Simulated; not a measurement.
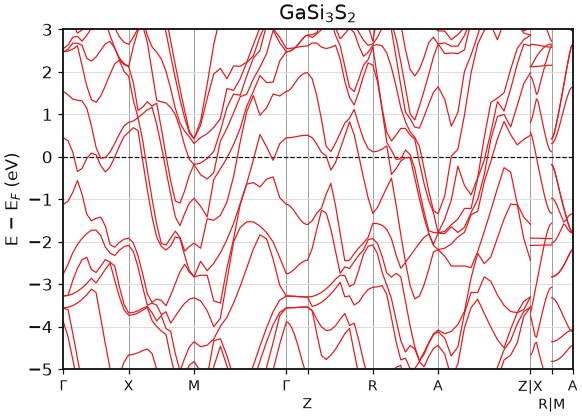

Band structure. Energies are counted from the Fermi level.

System: GaSi₃S₂, space group P4/mmm (No. 123), 6 atoms in the cell.

Space group P4/mmm (No. 123). a = 3.203 Å, b = 3.203 Å, c = 9.860 Å, α = 90.00°, β = 90.00°, γ = 90.00°
```json
{"atom": "Ga", "site": "1d", "symmetry": "4/mmm", "x": "0.5000", "y": "0.5000", "z": "0.5000"}
{"atom": "Si", "site": "1a", "symmetry": "4/mmm", "x": "0.0000", "y": "0.0000", "z": "0.0000"}
{"atom": "Si", "site": "2g", "symmetry": "4mm", "x": "0.0000", "y": "0.0000", "z": "0.7077"}
{"atom": "S", "site": "2h", "symmetry": "4mm", "x": "0.5000", "y": "0.5000", "z": "0.8182"}
```

DFT PBE, scalar-relativistic, plane waves, PAW, no spin polarisation, 12×12×4 k mesh.

Is there a gap at the Fermi level?

A metal: 5 bands cross the Fermi level along this path.

On which lines of the path do bands cross the Fermi level?

Bands cross the Fermi level on Γ–X, X–M, M–Γ, Z–R, R–A, A–Z and X–R, and not on Γ–Z and M–A.

The structure is an invented one, so it need not be a known or stable phase.

Timing: the PBE single point behind this (6 atoms in its input) took 99 s (wall time) on one thread of Intel Xeon Platinum 8259CL (Skylake/Cascade Lake), with a peak memory of 0.62 GiB. The host was shared, so the time is rough. The program was a development build.
